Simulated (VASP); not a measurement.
# NaF (Villiaumite): NMR shieldings

Wanted: the shieldings and field gradients at the nuclei of NaF (Villiaumite). The cell is of the rock-salt type, one of the forms listed for this formula. The start is a cell from a database of measured crystal structures.

Main program and level: VASP 6.6.1; PBE; plane waves and PAW (Na_pv, F), in the first sound run; inputs show where later runs differ.

### 1. Set-up

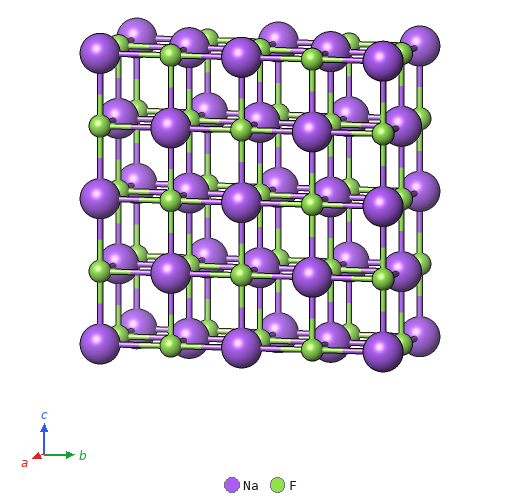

Start, viewed slightly off an axis; sodium purple, fluorine green. 1×2×2 cells are drawn. This picture shows the conventional cell, with its axes. Some periodic images of atoms are drawn too.

Coordinates:

```cif
data_structure
_symmetry_space_group_name_H-M 'Fm-3m'
_symmetry_Int_Tables_number 225
_cell_length_a 4.6400
_cell_length_b 4.6400
_cell_length_c 4.6400
_cell_angle_alpha 90.000
_cell_angle_beta 90.000
_cell_angle_gamma 90.000
_cell_volume 99.90
loop_
_atom_site_label
_atom_site_type_symbol
_atom_site_symmetry_multiplicity
_atom_site_Wyckoff_symbol
_atom_site_fract_x
_atom_site_fract_y
_atom_site_fract_z
_atom_site_occupancy
Na1 Na 4 a 0.00000 0.00000 0.00000 1
F1 F 4 b 0.50000 0.00000 0.00000 1
```

### 2. Ground state

Linear response needs an insulator, so the gap is checked first.

File INCAR:

```
SYSTEM = NaF
PREC = Accurate
ENCUT = 520
EDIFF = 1E-07
NELM = 100
ISMEAR = 0
SIGMA = 0.01
LREAL = .FALSE.
ALGO = Normal
GGA = PE
NBANDS = 13
LORBIT = 11
LWAVE = .FALSE.
LCHARG = .FALSE.
KPAR = 4
```

File POSCAR:

```
NaF
1.0
    0.0000000000      2.3200000000      2.3200000000
    2.3200000000      0.0000000000      2.3200000000
    2.3200000000      2.3200000000      0.0000000000
Na F
1 1
Direct
    0.0000000000      0.0000000000      0.0000000000
    0.5000000000      0.5000000000      0.5000000000
```

File KPOINTS:

```
Automatic mesh
0
Gamma
7 7 7
0 0 0
```

The projector-augmented-wave data sets are Na_pv and F (PBE family, release 64).

Run with:

```bash
> mpirun -np 4 vasp_std
```

The program printed:

```text
[banner, memory and clock lines left out]
running    4 mpi-ranks, on    1 nodes
 distrk:  each k-point on    1 cores,    4 groups
 distr:  one band on    1 cores,    1 groups

 POSCAR found type information on POSCAR NaF
 POSCAR found :  2 types and       2 ions
 LDA part: xc-table for (Slater+PW92), standard interpolation
 POSCAR, INCAR and KPOINTS ok, starting setup
 FFT: planning ... GRIDC
 FFT: planning ... GRID_SOFT
 FFT: planning ... GRID
 WAVECAR not read
 entering main loop
       N       E                     dE             d eps       ncg     rms          rms(c)
DAV:   1     0.113868635919E+03    0.11387E+03   -0.79738E+03   520   0.132E+03
DAV:   2    -0.347325067374E+01   -0.11734E+03   -0.10821E+03   568   0.346E+02
DAV:   3    -0.940904427644E+01   -0.59358E+01   -0.59229E+01   620   0.763E+01
DAV:   4    -0.945845880438E+01   -0.49415E-01   -0.49411E-01   570   0.740E+00
DAV:   5    -0.945897925896E+01   -0.52045E-03   -0.52045E-03   645   0.789E-01    0.542E+00
DAV:   6    -0.857094436205E+01    0.88803E+00   -0.32752E+00   595   0.159E+01    0.183E+00
DAV:   7    -0.856075433356E+01    0.10190E-01   -0.28128E-02   560   0.215E+00    0.105E+00
DAV:   8    -0.856216172105E+01   -0.14074E-02   -0.28840E-02   525   0.364E+00    0.140E-01
DAV:   9    -0.856286806267E+01   -0.70634E-03   -0.40265E-03   600   0.608E-01    0.114E-01
DAV:  10    -0.856277801381E+01    0.90049E-04   -0.68350E-04   535   0.316E-01    0.134E-02
DAV:  11    -0.856277643872E+01    0.15751E-05   -0.22578E-05   615   0.748E-02    0.287E-03
DAV:  12    -0.856277675839E+01   -0.31968E-06   -0.13970E-06   545   0.156E-02    0.205E-03
DAV:  13    -0.856277658184E+01    0.17655E-06   -0.32246E-07   545   0.522E-03    0.594E-04
DAV:  14    -0.856277653577E+01    0.46075E-07   -0.25780E-08   325   0.247E-03
   1 F= -.85627765E+01 E0= -.85627765E+01  d E =-.264745E-18
```

Run time: 5.4 s. Hardware: 4 MPI ranks of AMD EPYC 7R43, shared host; peak memory 0.41 GiB; 17 s of CPU time.

Lines that name or quote the potential files are left out of all logs, and their timing lines are given in words.

From OUTCAR (step 2):

```text
ion  position               nearest neighbor table
   1  0.000  0.000  0.000-   2 2.32   2 2.32   2 2.32   2 2.32   2 2.32   2 2.32
   2  0.500  0.500  0.500-   1 2.32   1 2.32   1 2.32   1 2.32   1 2.32   1 2.32

  LATTYP: Found a face centered cubic cell.
 ALAT       =     4.6400000000

 Subroutine GETGRP returns: Found 48 space group operations
 (whereof 48 operations were pure point group operations)

The static configuration has the point symmetry O_h .

 Found     20 irreducible k-points:

   k-points           NKPTS =     20   k-points in BZ     NKDIM =     20   number of bands    NBANDS=     13

   dimension x,y,z NGX =    24 NGY =   24 NGZ =   24
   dimension x,y,z NGXF=    48 NGYF=   48 NGZF=   48

   ENCUT  =  520.0 eV  38.22 Ry    6.18 a.u.   6.10  6.10  6.10*2*pi/ulx,y,z

   NELECT =      14.0000    total number of electrons

 k-points in reciprocal lattice and weights: Automatic mesh
   0.00000000  0.00000000  0.00000000       0.003
   0.14285714  0.00000000  0.00000000       0.023
   0.28571429  0.00000000  0.00000000       0.023
   0.42857143  0.00000000  0.00000000       0.023
   0.14285714  0.14285714  0.00000000       0.017
   0.28571429  0.14285714  0.00000000       0.070
   0.42857143  0.14285714  0.00000000       0.070
  -0.42857143  0.14285714  0.00000000       0.070
  -0.28571429  0.14285714  0.00000000       0.070
[...]
-0.42857143  0.42857143  0.14285714       0.070
  -0.28571429  0.42857143  0.14285714       0.070

 average (electrostatic) potential at core
       1 -46.9119       2 -77.4413

 E-fermi :  -2.0436

 k-point     1 :       0.0000    0.0000    0.0000
  band No.  band energies     occupation
    ...
      3     -21.0593      2.00000
      4     -21.0593      2.00000
      5      -2.1010      2.00000
      6      -2.1010      2.00000
      7      -2.1010      2.00000
      8       4.1776      0.00000
      9      16.8475      0.00000
     10      16.8475      0.00000
     11      16.8476      0.00000
     12      19.7029      0.00000
    ...

 k-point     2 :       0.1429    0.0000    0.0000
  band No.  band energies     occupation
    ...
      3     -21.0616      2.00000
      4     -20.7906      2.00000
      5      -2.4727      2.00000
      6      -2.1495      2.00000
      7      -2.1494      2.00000
      8       4.8760      0.00000
      9      14.7965      0.00000
     10      17.1503      0.00000
     11      17.1504      0.00000
     12      21.1749      0.00000
    ...

 k-point     3 :       0.2857    0.0000    0.0000
  band No.  band energies     occupation
    ...
      3     -21.0667      2.00000
      4     -20.4891      2.00000
      5      -3.1580      2.00000
      6      -2.2566      2.00000
      7      -2.2566      2.00000
      8       6.4827      0.00000
      9      12.5063      0.00000
     10      17.7345      0.00000
     11      17.7345      0.00000
     12      20.5526      0.00000
    ...

  Total        0.2818902      0.2818902      0.2818902      0.0000000     -0.0000000      0.0000000
  in kB       18.0840855     18.0840855     18.0840855      0.0000000     -0.0000000      0.0000000
  external PRESSURE =      18.0840855 kB  Pullay stress =       0.0000000 kB

  energy-cutoff  :      520.00
  volume of cell :       24.97
      direct lattice vectors                 reciprocal lattice vectors
     0.000000000  2.320000000  2.320000000    -0.215517241  0.215517241  0.215517241
     2.320000000  0.000000000  2.320000000     0.215517241 -0.215517241  0.215517241
     2.320000000  2.320000000  0.000000000     0.215517241  0.215517241 -0.215517241

 POSITION                                       TOTAL-FORCE (eV/Angst)
 -----------------------------------------------------------------------------------
      0.00000      0.00000      0.00000         0.000000     -0.000000     -0.000000
      2.32000      2.32000      2.32000        -0.000000      0.000000      0.000000
 -----------------------------------------------------------------------------------
    total drift:                                0.000000     -0.000000      0.000000

  FREE ENERGIE OF THE ION-ELECTRON SYSTEM (eV)
  ---------------------------------------------------
  free  energy   TOTEN  =        -8.5627765358 eV

  energy  without entropy=       -8.5627765358  energy(sigma->0) =       -8.56277654

 total charge
# of ion       s       p       d       tot
------------------------------------------
    1        0.050   5.994   0.000   6.044
    2        1.729   4.381   0.000   6.110
--------------------------------------------------
tot          1.778  10.375   0.000  12.154

[... 3 further parts left out ...]
```

The gap is read on the k-mesh alone, so it is an upper bound where the band edges lie off the mesh.

Numbers from this step:

```
free energy (TOTEN)            : -8.563 eV
Fermi energy                   : -2.044 eV
pressure                       : 1.808 GPa
gap on the k-mesh              : 6.279 eV
least direct gap on the k-mesh : 6.279 eV
```

The cell has a gap of 6.28 eV on this mesh.

(Continued in part 2 of 3.)

[Lines on the potential files, build, host, timing and source positions are cut from VASP's logs without a mark.]

[Logs are printed without paths, hosts, clocks, repeated set-up lines and the standing remarks that a program may print on its own settings, such as how far it seeks lower states.]

[Hosts, paths, dates, database ids (printed as entryN), source tags and the programs' standing remarks are cut or masked in the printed files.]
